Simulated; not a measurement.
# Zone-centre vibrations of GaP

GaP, cubic, space group F4̄3m (No. 216), with a = 5.391 Å. Zone-centre modes computed with LDA by linear response (a plane-wave cutoff of 420 eV and 8 × 8 × 8 k-points), at the computed lattice constants. Each line is drawn with a width of 12 cm⁻¹, chosen for the plot; the lines are those of transverse modes, and the longitudinal ones of polar modes lie higher.

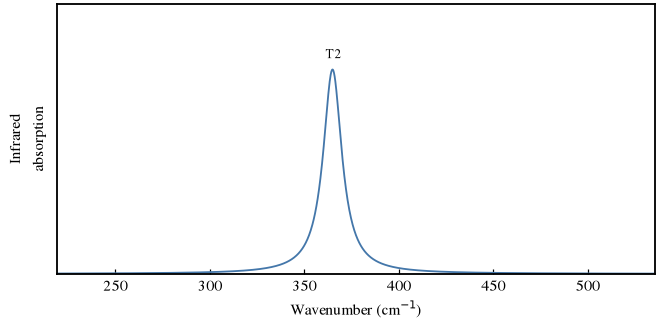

With two atoms in the primitive cell there are 3 optical modes. The two transverse ones lie at 364.9 cm⁻¹; the longitudinal one is lifted by its electric field. The vibrations raise the dielectric constant from 10.64 (electrons alone) to 12.49. By the Lyddane–Sachs–Teller relation the longitudinal partner of the single infrared mode then lies at 395 cm⁻¹.

Cost of the run (DFPT phonons, LDA, GaP, 2 atoms, k-mesh 8×8×8, cutoff 420 eV): 12 s of wall time on 4 threads of Arm Neoverse V2, shared host.
